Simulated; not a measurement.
# C_Al (+1) in a 54-atom cell of AlN (F-43m)

Wanted: the geometry of C_Al at charge +1 in AlN (F-43m), and the states that it brings. We take a cell of 54 host atoms with 1 Al taken out and 1 C put in.

Program: an electronic-structure code. Level of theory: plane-wave PAW DFT, r2SCAN; relaxation and single points of a defect supercell at fixed charge in a uniform background. Results are calculated unless marked as measured.

## Step 1: Starting point

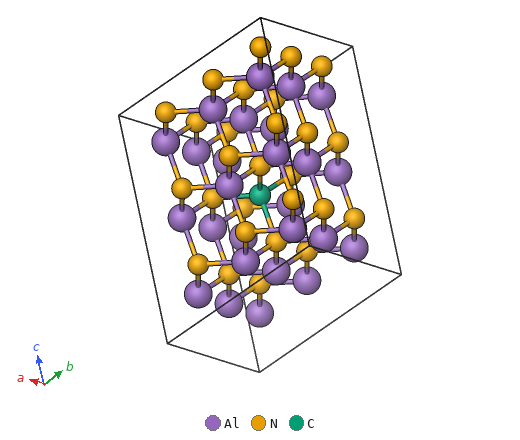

The cell as given, slightly off an axis (aluminium purple, nitrogen orange, carbon teal).

The cell holds 54 atoms: 26 Al, 27 N and 1 C. Its edges and angles: a = 9.269 Å, b = 9.269 Å, c = 9.269 Å, α = 60.0°, β = 60.0°, γ = 60.0°. It derives from AlN (space group F-43m). Nearest the centre at fractional (0.333, 0.667, 0.667): C35 at 0.00 Å, N34 at 1.89 Å, N30 at 1.89 Å, N18 at 1.89 Å, N36 at 1.89 Å, Al23 at 3.09 Å, Al31 at 3.09 Å, Al5 at 3.09 Å. The cell carries charge +1.

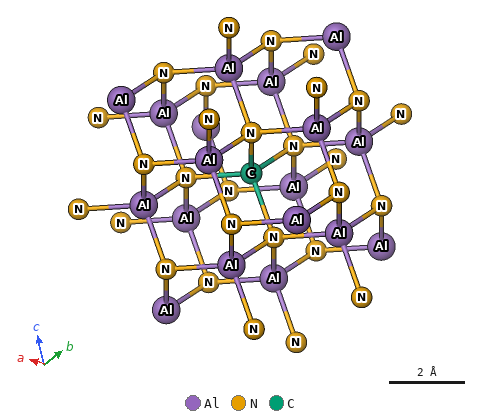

The atoms within 5 Å of the centre.

Coordinates:

```xyz
54
Lattice="0.0000 6.5542 6.5542 6.5542 0.0000 6.5542 6.5542 6.5542 0.0000" Properties=species:S:1:pos:R:3 pbc="T T T"
Al    0.0000    0.0000    0.0000
N     1.0924    1.0924    1.0924
Al    2.1847    2.1847    0.0000
N     3.2771    3.2771    1.0924
Al    4.3695    4.3695    0.0000
N     5.4618    5.4618    1.0924
Al    2.1847    0.0000    2.1847
N     3.2771    1.0924    3.2771
Al    4.3695    2.1847    2.1847
N     5.4618    3.2771    3.2771
Al    6.5542    4.3695    2.1847
N     7.6466    5.4618    3.2771
Al    4.3695    0.0000    4.3695
N     5.4618    1.0924    5.4618
Al    6.5542    2.1847    4.3695
N     7.6466    3.2771    5.4618
Al    8.7389    4.3695    4.3695
N     9.8313    5.4618    5.4618
Al    0.0000    2.1847    2.1847
N     1.0924    3.2771    3.2771
Al    2.1847    4.3695    2.1847
N     3.2771    5.4618    3.2771
Al    4.3695    6.5542    2.1847
N     5.4618    7.6466    3.2771
Al    2.1847    2.1847    4.3695
N     3.2771    3.2771    5.4618
Al    4.3695    4.3695    4.3695
N     5.4618    5.4618    5.4618
Al    6.5542    6.5542    4.3695
N     7.6466    7.6466    5.4618
Al    4.3695    2.1847    6.5542
N     5.4618    3.2771    7.6466
Al    6.5542    4.3695    6.5542
N     7.6466    5.4618    7.6466
C     8.7389    6.5542    6.5542
N     9.8313    7.6466    7.6466
Al    0.0000    4.3695    4.3695
N     1.0924    5.4618    5.4618
Al    2.1847    6.5542    4.3695
N     3.2771    7.6466    5.4618
Al    4.3695    8.7389    4.3695
N     5.4618    9.8313    5.4618
Al    2.1847    4.3695    6.5542
N     3.2771    5.4618    7.6466
Al    4.3695    6.5542    6.5542
N     5.4618    7.6466    7.6466
Al    6.5542    8.7389    6.5542
N     7.6466    9.8313    7.6466
Al    4.3695    4.3695    8.7389
N     5.4618    5.4618    9.8313
Al    6.5542    6.5542    8.7389
N     7.6466    7.6466    9.8313
Al    8.7389    8.7389    8.7389
N     9.8313    9.8313    9.8313
```

Known beforehand: the electronic dielectric constant, 4.64, and the static one, 8.51, computed on the host (DFPT, PBEsol, on the r2SCAN cell), and a cell off the functional's own equilibrium shifts the ionic part.

The cell's shortest repeat is 9.3 Å.

## Step 2: Relaxation, r2SCAN

Each atom starts 0.05 Å or so off its site in a random direction: a symmetric start keeps its symmetry, and would miss off-centre moves and Jahn–Teller distortions. Forces are taken at one point at (¼, ¼, ¼). The cell holds 1 electron fewer than the neutral one, with a uniform background that keeps it neutral on the whole.

Contents of qp1.relax/input.yaml:

```yaml
crystal:
  lattice:
    - [0.0, 6.55418986, 6.55418986]
    - [6.55418986, 0.0, 6.55418986]
    - [6.55418986, 6.55418986, 0.0]
  atoms:
    - { symbol: Al, position: [0.0, 0.0, 0.0] }
    - { symbol: "N", position: [0.08333333, 0.08333333, 0.08333333] }
    - { symbol: Al, position: [0.0, 0.0, 0.33333333] }
    - { symbol: "N", position: [0.08333333, 0.08333333, 0.41666667] }
    - { symbol: Al, position: [0.0, 0.0, 0.66666667] }
    - { symbol: "N", position: [0.08333333, 0.08333333, 0.75] }
    - { symbol: Al, position: [0.0, 0.33333333, 0.0] }
    - { symbol: "N", position: [0.08333333, 0.41666667, 0.08333333] }
    - { symbol: Al, position: [0.0, 0.33333333, 0.33333333] }
    - { symbol: "N", position: [0.08333333, 0.41666667, 0.41666667] }
    - { symbol: Al, position: [0.0, 0.33333333, 0.66666667] }
    - { symbol: "N", position: [0.08333333, 0.41666667, 0.75] }
    - { symbol: Al, position: [0.0, 0.66666667, 0.0] }
    - { symbol: "N", position: [0.08333333, 0.75, 0.08333333] }
    - { symbol: Al, position: [0.0, 0.66666667, 0.33333333] }
    - { symbol: "N", position: [0.08333333, 0.75, 0.41666667] }
    - { symbol: Al, position: [0.0, 0.66666667, 0.66666667] }
    - { symbol: "N", position: [0.08333333, 0.75, 0.75] }
    - { symbol: Al, position: [0.33333333, 0.0, 0.0] }
    - { symbol: "N", position: [0.41666667, 0.08333333, 0.08333333] }
    - { symbol: Al, position: [0.33333333, 0.0, 0.33333333] }
    - { symbol: "N", position: [0.41666667, 0.08333333, 0.41666667] }
    - { symbol: Al, position: [0.33333333, 0.0, 0.66666667] }
    - { symbol: "N", position: [0.41666667, 0.08333333, 0.75] }
    - { symbol: Al, position: [0.33333333, 0.33333333, 0.0] }
    - { symbol: "N", position: [0.41666667, 0.41666667, 0.08333333] }
    - { symbol: Al, position: [0.33333333, 0.33333333, 0.33333333] }
    - { symbol: "N", position: [0.41666667, 0.41666667, 0.41666667] }
    - { symbol: Al, position: [0.33333333, 0.33333333, 0.66666667] }
    - { symbol: "N", position: [0.41666667, 0.41666667, 0.75] }
    - { symbol: Al, position: [0.33333333, 0.66666667, 0.0] }
    - { symbol: "N", position: [0.41666667, 0.75, 0.08333333] }
    - { symbol: Al, position: [0.33333333, 0.66666667, 0.33333333] }
    - { symbol: "N", position: [0.41666667, 0.75, 0.41666667] }
    - { symbol: C, position: [0.33333333, 0.66666667, 0.66666667] }
    - { symbol: "N", position: [0.41666667, 0.75, 0.75] }
    - { symbol: Al, position: [0.66666667, 0.0, 0.0] }
    - { symbol: "N", position: [0.75, 0.08333333, 0.08333333] }
    - { symbol: Al, position: [0.66666667, 0.0, 0.33333333] }
    - { symbol: "N", position: [0.75, 0.08333333, 0.41666667] }
    - { symbol: Al, position: [0.66666667, 0.0, 0.66666667] }
    - { symbol: "N", position: [0.75, 0.08333333, 0.75] }
    - { symbol: Al, position: [0.66666667, 0.33333333, 0.0] }
    - { symbol: "N", position: [0.75, 0.41666667, 0.08333333] }
    - { symbol: Al, position: [0.66666667, 0.33333333, 0.33333333] }
    - { symbol: "N", position: [0.75, 0.41666667, 0.41666667] }
    - { symbol: Al, position: [0.66666667, 0.33333333, 0.66666667] }
    - { symbol: "N", position: [0.75, 0.41666667, 0.75] }
    - { symbol: Al, position: [0.66666667, 0.66666667, 0.0] }
    - { symbol: "N", position: [0.75, 0.75, 0.08333333] }
    - { symbol: Al, position: [0.66666667, 0.66666667, 0.33333333] }
    - { symbol: "N", position: [0.75, 0.75, 0.41666667] }
    - { symbol: Al, position: [0.66666667, 0.66666667, 0.66666667] }
    - { symbol: "N", position: [0.75, 0.75, 0.75] }
  host:
    repeats: [3, 3, 3]
    atoms:
      - { symbol: Al, position: [0.0, 0.0, 0.0] }
      - { symbol: "N", position: [0.25, 0.25, 0.25] }
total_charge: 1
basis:
  ecutwfc: 500
  xc_grid: 2
hamiltonian:
  xc: r2scan
  pseudopotentials: { kind: paw, paw: { folder: soft_1 } }
kpoints:
  mp_grid: { grid: [1, 1, 1], shift: [0.25, 0.25, 0.25] }
scf:
  occupations: { method: fixed }
  max_iter: 60
output:
  forces: true
  charged_corrections:
    epsilon: 4.64
    static_epsilon: 8.51
    defect_position: [0.333333, 0.666667, 0.666667]
relax:
  f_tol: 0.02
  max_steps: 80
  random_displacement: { amplitude: 0.05, seed: 195 }
checkpoint:
  write: "../qp1.relax.run"
  compress: false
  write_wavefunctions: true
  write_every: 100000
```

Started as:

```
dft run input.yaml --threads 4 --pin off --max-ram 7536MiB --backend cpu --events-out ev --progress --plain --runs-dir out
```

Numbers of over 12 decimals in the logs are rounded to 6 here.

Output:

```text
[... repeated set-up lines and file paths are left out, and long positions are rounded to six places ...]
Engine: dft, aarch64-unknown-linux-gnu
Pseudopotentials: kind: paw
Pseudopotential: Al, paw, valence charge 3, recommended cutoff 500 eV (meta_gga), soft_1/Al.paw
Pseudopotential: N, paw, valence charge 5, recommended cutoff 500 eV (meta_gga), soft_1/N.paw
Pseudopotential: C, paw, valence charge 4, recommended cutoff 500 eV (meta_gga), soft_1/C.paw
Functional definition: r2SCAN
  parameter k0 = 0.174
  parameter k1 = 0.065
  parameter a1 = 4.9479
  exchange = r2scan_x(k0 = k0, k1 = k1, a1 = a1)
  correlation = r2scan_c
Crystal: 54 atoms, lattice volume = 563.102 Å³
Basis set: ecut = 500 eV, 14331 PW (Γ), exchange–correlation on 144×144×144 points (8 copies of the dense FFT grid, shifted against one another)
Bands: 162, of which v1, the nominal top of the filled ones, is band 108 counted from 1 (107 counted from 0)
Symmetry: 1 space group operations
k-points: 1
Non-local potential: Al, projectors of the file, l = 0: 2, l = 1: 2, l = 2: 1
Non-local potential: N, projectors of the file, l = 0: 2, l = 1: 2, l = 2: 1
Non-local potential: C, projectors of the file, l = 0: 2, l = 1: 2, l = 2: 1
PAW form: soft (Blöchl's): semilocal exchange-correlation on the pseudo side does not see the compensation charge
PAW frozen core: Al, regenerated for the run's functional (the file was generated under x = pbe(κ = 0.804, μ = 0.219515), c = pbe(β = 0.066725))
PAW frozen core: N, regenerated for the run's functional (the file was generated under x = pbe(κ = 0.804, μ = 0.219515), c = pbe(β = 0.066725))
PAW frozen core: C, regenerated for the run's functional (the file was generated under x = pbe(κ = 0.804, μ = 0.219515), c = pbe(β = 0.066725))
PAW one-centre angular grid: Al, 302 points (default); XC on 160 Gauss nodes
PAW one-centre angular grid: N, 302 points (default); XC on 160 Gauss nodes
PAW one-centre angular grid: C, 302 points (default); XC on 219 of its mesh's 2255 points in the sphere
Initial density: superposition of atomic densities (chi_scale 0.1, normalization cell, long waves kept (reshape's long-wave potential 0.14 eV rms))
Initial wavefunctions: pseudopotential atomic-orbital guess
Functional: x = r2scan, c = r2scan; τ floored in thin density (d = 2e-4 eV/Å³)
SCF iter   1: F=—  HF=-24808.470898 eV  |F-HF|=—  |Δ(HF+E_count)|=         —  Δρ=1.44e-1  dr2=1.51e2  dr2_τ=1.54e1  ethr=3.10e-3  ⟨swp⟩=5.0  Hψ=531  notcnv=0  defer=52
preconditioner: auto → Resta (q_TF=auto, 2.326 Å⁻¹)  ε∞=3.3  [insulator: Δε(μ)=4.358 eV  Ē_g=15.138 eV  n_scr=112 (ndim 8)  ℏωp=23.0 eV  f_vac=0.000  ε∞_Penn≈3.3]
SCF iter   2: F=—  HF=-24771.581511 eV  |F-HF|=—  |Δ(HF+E_count)|=    3.69e1  Δρ=5.22e-2  dr2=1.04e1  dr2_τ=3.50e0  ethr=3.10e-3  ⟨swp⟩=3.0  Hψ=329  notcnv=0  defer=50
SCF iter   3: F=—  HF=-24773.823735 eV  |F-HF|=—  |Δ(HF+E_count)|=    2.24e0  Δρ=2.70e-2  dr2=2.82e0  dr2_τ=2.08e-1  ethr=3.10e-3  ⟨swp⟩=2.0  Hψ=255  notcnv=0  defer=50
SCF iter   4: F=—  HF=-24774.206642 eV  |F-HF|=—  |Δ(HF+E_count)|=   3.83e-1  Δρ=1.18e-2  dr2=9.73e-1  dr2_τ=1.40e-1  ethr=1.31e-3  ⟨swp⟩=3.0  Hψ=256  notcnv=0  defer=52
SCF iter   5: F=—  HF=-24774.047586 eV  |F-HF|=—  |Δ(HF+E_count)|=   1.59e-1  Δρ=1.87e-3  dr2=1.22e-2  dr2_τ=1.16e-3  ethr=4.50e-4  ⟨swp⟩=3.0  Hψ=198  notcnv=0  defer=52
SCF iter   6: F=—  HF=-24774.050363 eV  |F-HF|=—  |Δ(HF+E_count)|=   2.78e-3  Δρ=5.51e-4  dr2=1.87e-3  dr2_τ=1.74e-4  ethr=5.66e-6  ⟨swp⟩=3.0  Hψ=223  notcnv=0  defer=52
SCF iter   7: F=—  HF=-24774.050110 eV  |F-HF|=—  |Δ(HF+E_count)|=   2.52e-4  Δρ=2.01e-4  dr2=2.43e-4  dr2_τ=2.66e-5  ethr=8.65e-7  ⟨swp⟩=2.0  Hψ=272  notcnv=0  defer=52
SCF iter   8: F=—  HF=-24774.050096 eV  |F-HF|=—  |Δ(HF+E_count)|=   1.42e-5  Δρ=4.62e-5  dr2=1.11e-5  dr2_τ=1.70e-6  ethr=1.12e-7  ⟨swp⟩=2.0  Hψ=220  notcnv=0  defer=52
SCF iter   9: F=-24774.050096 eV  HF=-24774.050096 eV  |F-HF|=5.33e-7  |Δ(HF+E_count)|=   5.74e-8  Δρ=1.61e-5  dr2=1.25e-6  dr2_τ=2.06e-7  ethr=4.63e-9  ⟨swp⟩=3.0  Hψ=382  notcnv=0
SCF 1 converged in 9 iterations: F = -24774.050096 eV  dr2 = 1.25e-6
  greatest PAW one-centre occupation: 0.803 electrons in one spin orbital (limit 2), on the N atom at site 35 (counted from 0), in its partial waves of l = 0
relax step   1: F+E_penalty+E_count = -24774.05009573 eV  Δ(F+E_penalty+E_count) = +0.000e0 eV  max|allowed force component| = 2.901e0 eV/Å  Δτ_max = 0.0000 Å  (9 SCF iters, dr2 threshold 1.00e-5 eV, accepted)
[... the SCF cycles and remarks between the steps are left out from here to the last step ...]
relax step   2: F+E_penalty+E_count = -24776.63967091 eV  Δ(F+E_penalty+E_count) = -2.590e0 eV  max|allowed force component| = 2.109e0 eV/Å  Δτ_max = 0.1385 Å  (6 SCF iters, dr2 threshold 1.00e-4 eV, accepted)
relax step   3: F+E_penalty+E_count = -24778.34405244 eV  Δ(F+E_penalty+E_count) = -1.704e0 eV  max|allowed force component| = 4.772e-1 eV/Å  Δτ_max = 0.1951 Å  (6 SCF iters, dr2 threshold 1.00e-4 eV, accepted)
relax step   4: F+E_penalty+E_count = -24778.39916209 eV  Δ(F+E_penalty+E_count) = -5.511e-2 eV  max|allowed force component| = 9.787e-2 eV/Å  Δτ_max = 0.0230 Å  (5 SCF iters, dr2 threshold 1.42e-5 eV, accepted)
relax step   5: F+E_penalty+E_count = -24778.40216547 eV  Δ(F+E_penalty+E_count) = -3.003e-3 eV  max|allowed force component| = 5.602e-2 eV/Å  Δτ_max = 0.0078 Å  (5 SCF iters, dr2 threshold 5.99e-7 eV, accepted)
SCF iter   1: F=—  HF=-24778.402833 eV  |F-HF|=—  |Δ(HF+E_count)|=         —  Δρ=2.41e-4  dr2=2.37e-4  dr2_τ=5.38e-4  ethr=7.04e-7  ⟨swp⟩=4.0  Hψ=323  notcnv=0  defer=51
SCF iter   2: F=—  HF=-24778.402814 eV  |F-HF|=—  |Δ(HF+E_count)|=   1.89e-5  Δρ=1.20e-4  dr2=5.22e-5  dr2_τ=2.37e-6  ethr=1.10e-7  ⟨swp⟩=2.0  Hψ=211  notcnv=0  defer=50
SCF iter   3: F=—  HF=-24778.402578 eV  |F-HF|=—  |Δ(HF+E_count)|=   2.36e-4  Δρ=3.01e-5  dr2=4.23e-6  dr2_τ=8.04e-7  ethr=2.42e-8  ⟨swp⟩=2.0  Hψ=220  notcnv=0  defer=50
SCF iter   4: F=—  HF=-24778.402578 eV  |F-HF|=—  |Δ(HF+E_count)|=   1.69e-7  Δρ=9.37e-6  dr2=4.21e-7  dr2_τ=3.89e-8  ethr=1.96e-9  ⟨swp⟩=2.0  Hψ=220  notcnv=0  defer=50
SCF iter   5: F=-24778.402578 eV  HF=-24778.402578 eV  |F-HF|=1.55e-8  |Δ(HF+E_count)|=   6.93e-8  Δρ=2.85e-6  dr2=4.87e-8  dr2_τ=6.79e-9  ethr=4.63e-11  ⟨swp⟩=4.0  Hψ=461  notcnv=0
SCF 6 converged in 5 iterations: F = -24778.402578 eV  dr2 = 4.87e-8
relax step   6: F+E_penalty+E_count = -24778.40257774 eV  Δ(F+E_penalty+E_count) = -4.123e-4 eV  max|allowed force component| = 1.440e-2 eV/Å  Δτ_max = 0.0042 Å  (5 SCF iters, accepted)
NSCF: frozen V_eff on 1 k-points
the band table was solved once a step of the walk had ended and its energy, with any forces and stress, was formed, with the checks that follow a solve (972 applications of the Hamiltonian). They found nothing against the state; [...]
iter 1 solved again at ethr=2.26e-11 eV; its pass at ethr=3.10e-3 eV (dr2=4.88e-8 eV) is discarded
SCF iter   1: F=—  HF=-24778.402578 eV  |F-HF|=—  |Δ(HF+E_count)|=         —  Δρ=2.85e-6  dr2=4.87e-8  dr2_τ=6.79e-9  ethr=2.26e-11  ⟨swp⟩=1.0  Hψ=453  notcnv=0
SCF iter   2: F=-24778.402578 eV  HF=-24778.402578 eV  |F-HF|=1.88e-9  |Δ(HF+E_count)|=   1.48e-9  Δρ=1.31e-6  dr2=1.12e-8  dr2_τ=8.97e-10  ethr=2.26e-11  ⟨swp⟩=3.0  Hψ=382  notcnv=0
SCF 7 converged in 2 iterations: F = -24778.402578 eV  dr2 = 1.12e-8
NSCF: frozen V_eff on 1 k-points
the band table was solved once a step of the walk had ended and its energy, with any forces and stress, was formed, with the checks that follow a solve (624 applications of the Hamiltonian). They found nothing against the state; [...]
SCF converged after 2 iterations
Free energy (F): -24778.402578 eV
Harris-Foulkes:  -24778.402578 eV  (|F-HF|=1.88e-9)
Internal energy: -24778.402578 eV  (E = F + TS)
E sigma→0 (E₀):  -24778.402578 eV
Fermi energy:    6.646321 eV
--- Per-component energies (eV) ---
  E_band       = 279.518371
  E_kinetic    = 4282.858526
  E_local      = -5897.292735  (includes V_loc(G=0)·N_el)
  E_nonlocal   = 1181.831790
  E_hartree    = 2194.552685
  E_xc         = -2589.495735
  E_vxc        = -3185.039733  (∫ρ·V_xc dr)
  E_paw        = -15955.654149  (= ΣΔE_a)
  E_vpaw       = -662.568176  (= ΣTr[D̂ρ^β])
  E_aug_tail   = -0.000192  (compensation charges beyond the density's cutoff)
  E_vtau       = 170.623694  (kinetic-family band-sum trace: ∫τ·v_τ [+ j·A + Jᵃ·Aᵃ] dr)
  E_ewald      = -7992.816934
  E_core_change = -2.385834  (= ΣΔE_core)
  E_smearing   = -0.000000  (= −TS)
  E_closure    = 0.000000  (closes the sum)
  E_deformation_potential = 16.972882  (in the stress; not in F)
  Σ components = -24778.402578   (vs F -24778.402578, Δ=0.00e0)
--- Forces (eV/Å), atoms counted from 1 ---
  atom   1  Al    -0.00131398    -0.00203075    -0.00196443
  atom   2  N      0.00118853    -0.00002128     0.00027741
  [... 2 atoms left out ...]
  atom   5  Al    -0.00225894     0.00118883    -0.00340729
  [... 7 atoms left out ...]
  atom  13  Al     0.00227561     0.00028122    -0.00053407
  [... 4 atoms left out ...]
  atom  18  N     -0.00221403     0.00704435     0.00627113
  [... 4 atoms left out ...]
  atom  23  Al    -0.00685662     0.00273055    -0.00625023
  [... 6 atoms left out ...]
  atom  30  N      0.00918940     0.00232349     0.00279941
  atom  31  Al    -0.00264529    -0.00338288     0.00063574
  [... 2 atoms left out ...]
  atom  34  N      0.00044193     0.00454879     0.00314787
  atom  35  C     -0.00720434    -0.01460173    -0.01133589
  atom  36  N      0.00229994     0.00318474     0.00205110
  [... 16 atoms left out ...]
  atom  53  Al     0.00191545    -0.00859894    -0.00890011
  [... 1 atom left out ...]
  max |Σ_I F_I| component: 1.57e-2 eV/Å
--- Charged-cell corrections in eV (Makov–Payne, q = +1.000 e, ε = 8.510) ---
  F (periodic)     = -24778.402578  (uncorrected; the corrections below are reported, never added to it)
  E_corr1          = +0.295917  (monopole, q²α_M/2εL)
  F Makov-Payne    = -24778.106661  (F + E_corr1; no measured alignment; for a localised charge, not one spread in a band: unchecked)
  no potential alignment in this run, which stands beside a crystal: run the host's input off dft write-host-input, and read the two finished runs by dft place-levels (neither reads a slab, a wire or a sheet, whose cell leaves a vacuum)
--- Band table (eV) ---
  k-point 0: bands = ["-10.6708", "-8.7283", "-8.1197", "-7.8591", [... 154 left out ...] "17.8365", "17.9055", "17.9698", "17.9705"]
--- Relaxed structure (6 steps of the walk, 6 accepted, 0 SCFs on fresh bases) ---
  F+E_penalty+E_count = -24778.40257774 eV   max|allowed force component| = 1.440e-2 eV/Å
  atoms:
    - { symbol: Al, position: [-0.000671, 0.000925, 0.000836] }
    - { symbol: N, position: [0.083228, 0.083879, 0.083793] }
    [... 2 atoms left out ...]
    - { symbol: Al, position: [0.006175, -0.000579, 0.664169] }
    [... 7 atoms left out ...]
    - { symbol: Al, position: [0.006238, 0.664274, -0.000781] }
    [... 4 atoms left out ...]
    - { symbol: N, position: [0.122456, 0.737696, 0.737563] }
    [... 4 atoms left out ...]
    - { symbol: Al, position: [0.330534, -0.000524, 0.664141] }
    [... 6 atoms left out ...]
    - { symbol: N, position: [0.404002, 0.456203, 0.737519] }
    - { symbol: Al, position: [0.330569, 0.664241, -0.000716] }
    [... 2 atoms left out ...]
    - { symbol: N, position: [0.403966, 0.737664, 0.456114] }
    - { symbol: C, position: [0.333392, 0.667001, 0.666872] }
    - { symbol: N, position: [0.403680, 0.737361, 0.737222] }
    [... 16 atoms left out ...]
    - { symbol: Al, position: [0.665806, 0.664256, 0.664104] }
    [... 1 atom left out ...]
```

Elapsed: 50 s, on 4 threads of Arm Neoverse V1, shared host; peak memory 1.2 GiB; 3.2 min of CPU time.

(Continued in part 2 of 2.)

[Logs are printed without paths, hosts, clocks, repeated set-up lines and the standing remarks that a program may print on its own settings, such as how far it seeks lower states.]

[Hosts, paths, dates, database ids (printed as entryN), source tags and the programs' standing remarks are cut or masked in the printed files.]

[A defect's name tells the site on which it was built; relaxed atoms can leave that site.]

[For some hosts the program warned that the k-mesh of the response run may be too coarse for force constants and the static dielectric constant; such warnings are not shown here.]
